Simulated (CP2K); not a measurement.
**Energy of Na2S along an even scaling of the cell**

System: Na2S (Fm-3m, 3 atoms in the cell).
Method: Kohn-Sham DFT of a periodic cell, LDA, GTH-PADE with UZH-TZVP basis, no spin polarisation (CP2K 2026.2).

The 6 runs differ only in the geometry, by an even scaling of the cell at fixed fractional positions. The structure derives from an entry of the Crystallography Open Database.

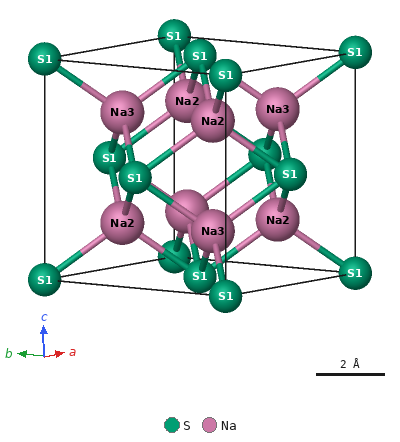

Figure 1. The structure of run 4 (ball-and-stick view of the cell 4 times as large as that of the calculation, set on its symmetry axes, seen at an oblique angle; atoms are numbered from 1 in the order of the input).

**Input of run 4**
```
&GLOBAL
  PROJECT na2s_eos
  RUN_TYPE ENERGY_FORCE
  PRINT_LEVEL LOW
&END GLOBAL
&FORCE_EVAL
  METHOD QS
  STRESS_TENSOR ANALYTICAL
  &DFT
    BASIS_SET_FILE_NAME BASIS_MOLOPT_UZH
    POTENTIAL_FILE_NAME GTH_POTENTIALS
    WFN_RESTART_FILE_NAME previous-RESTART.kp
    &MGRID
      CUTOFF 1350
      REL_CUTOFF 60
      NGRIDS 4
    &END MGRID
    &QS
      METHOD GPW
      EPS_DEFAULT 1.0E-9
    &END QS
    &KPOINTS
      SCHEME MONKHORST-PACK 7 7 7
      GAMMA_CENTERED T
      SYMMETRY T
      SYMMETRY_BACKEND SPGLIB
    &END KPOINTS
    &SCF
      SCF_GUESS RESTART
      EPS_SCF 1.0E-6
      MAX_SCF 100
      ADDED_MOS 12
      CHOLESKY OFF
      EPS_EIGVAL 1.0E-7
      &DIAGONALIZATION ON
        ALGORITHM STANDARD
      &END DIAGONALIZATION
      &MIXING ON
        METHOD BROYDEN_MIXING
        ALPHA 0.4
        BETA 1.5
        NBUFFER 8
      &END MIXING
      &SMEAR ON
        METHOD FERMI_DIRAC
        ELECTRONIC_TEMPERATURE 580.23
      &END SMEAR
    &END SCF
    &XC
      &XC_FUNCTIONAL
        &LDA_X
        &END LDA_X
        &LDA_C_PW
        &END LDA_C_PW
      &END XC_FUNCTIONAL
    &END XC
    &PRINT
      &KPOINTS ON
      &END KPOINTS
      &MULLIKEN ON
      &END MULLIKEN
      &MO ON
        ENERGIES T
        OCCUPATION_NUMBERS T
        &EACH
          QS_SCF 0
        &END EACH
        ADD_LAST NUMERIC
      &END MO
    &END PRINT
  &END DFT
  &SUBSYS
    &CELL
      A 4.6600874541 0.0000000000 0.0000000000
      B 2.3300437271 4.0357541191 0.0000000000
      C 2.3300437271 1.3452513730 3.8049454731
      PERIODIC XYZ
    &END CELL
    &COORD
      SCALED
      S   0.0000000000 0.0000000000 0.0000000000
      Na  0.7500000000 0.7500000000 0.7500000000
      Na  0.2500000000 0.2500000000 0.2500000000
    &END COORD
    &KIND S
      BASIS_SET TZVP-MOLOPT-PBE-GTH-q6
      POTENTIAL GTH-PADE-q6
    &END KIND
    &KIND Na
      BASIS_SET TZVP-MOLOPT-PBE-GTH-q9
      POTENTIAL GTH-PADE-q9
    &END KIND
    &PRINT
      &ATOMIC_COORDINATES ON
      &END ATOMIC_COORDINATES
      &CELL ON
      &END CELL
      &SYMMETRY ON
      &END SYMMETRY
    &END PRINT
  &END SUBSYS
  &PRINT
    &FORCES ON
    &END FORCES
    &STRESS_TENSOR ON
    &END STRESS_TENSOR
  &END PRINT
&END FORCE_EVAL
```

Command:
```bash
OMP_NUM_THREADS=1 cp2k.psmp -i na2s_eos.inp -o na2s_eos.out
```

Run 2 differs from it as follows:
```diff
-      A 4.6600874541 0.0000000000 0.0000000000
-      B 2.3300437271 4.0357541191 0.0000000000
-      C 2.3300437271 1.3452513730 3.8049454731
+      A 4.5668605874 0.0000000000 0.0000000000
+      B 2.2834302937 3.9550172843 0.0000000000
+      C 2.2834302937 1.3183390947 3.7288260553
```

**Results, with one run withheld**

```tsv
run	volume per atom (Å³)	free energy per atom, from the lowest run given (meV)	pressure (GPa)	gap on the mesh (eV)
1	21.982	0.00	0.01	2.36
2	22.450	?	?	?
3	22.918	3.74	−1.25	2.22
4	23.853	14.08	−2.26	2.10
5	24.321	21.31	−2.69	2.04
6	24.789	29.72	−3.07	1.98
```

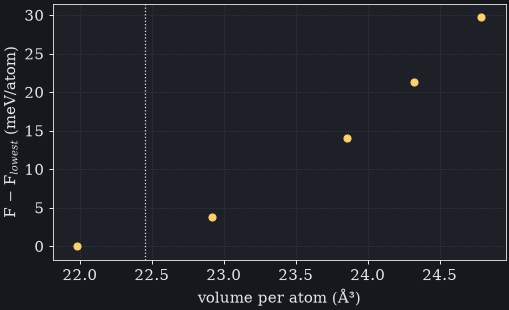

Figure 2. Free energy per atom of the runs given; the dotted line marks run 2.

Fit the runs given and predict run 2.

A cubic polynomial in V^(−2/3) (the Birch–Murnaghan form), fitted to the 5 runs given, misses them by under 0.01 meV per atom. With x = V^(−2/3) − 0.12176 Å⁻², it reads F = 9.9295 − 3512.8 x + 3.0878e+05 x² + 3.347e+05 x³ (meV per atom). At run 2 it gives 0.95 meV per atom, and the run itself gives 0.95. The slope of the fit gives a pressure −dF/dV of −0.65 GPa there, and the run prints −0.65 GPa. The fit has its minimum at 21.992 Å³ per atom, where V d²F/dV² gives 33 GPa: the bulk modulus at this level, since symmetry fixes the shape and the positions. The gap on the mesh goes, without turning, from 2.36 eV in run 1 to 1.98 eV in run 6; run 2 has 2.29 eV. These are gaps of this functional on this mesh, which can miss the band edges; they aren't the measured gap.

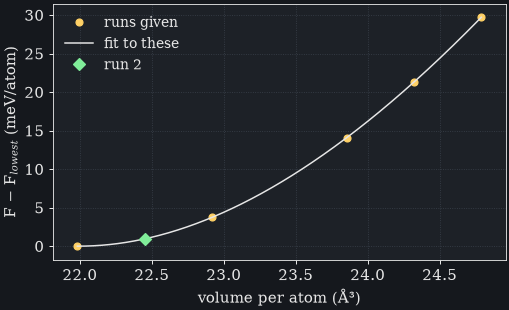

Figure 3. The fit and the withheld run.

**Some lines of the output (run 2)**
```
[...]
 CELL| Volume [angstrom^3]:                                            67.350103
 CELL_REF| Volume [angstrom^3]:                                        67.350103
                        Smear method:                                FERMI_DIRAC
  Step     Update method      Time    Convergence         Total energy    Change
  Fermi energy:                                                 0.08988207367839
  Total energy:                                              -105.89657050133896
  Total energy (extrapolated to T->0):                       -105.89657050133850
 MO| E(Fermi):            0.089882 a.u.          2.445816 eV
```

Cost: 6 timed runs behind this (LDA single point; inputs of 3 atoms) needed 66 s to 1.8 min of wall time each (median 77 s), on one thread of AMD EPYC 7R43 (Zen 3). The hosts were shared, so the times are rough.
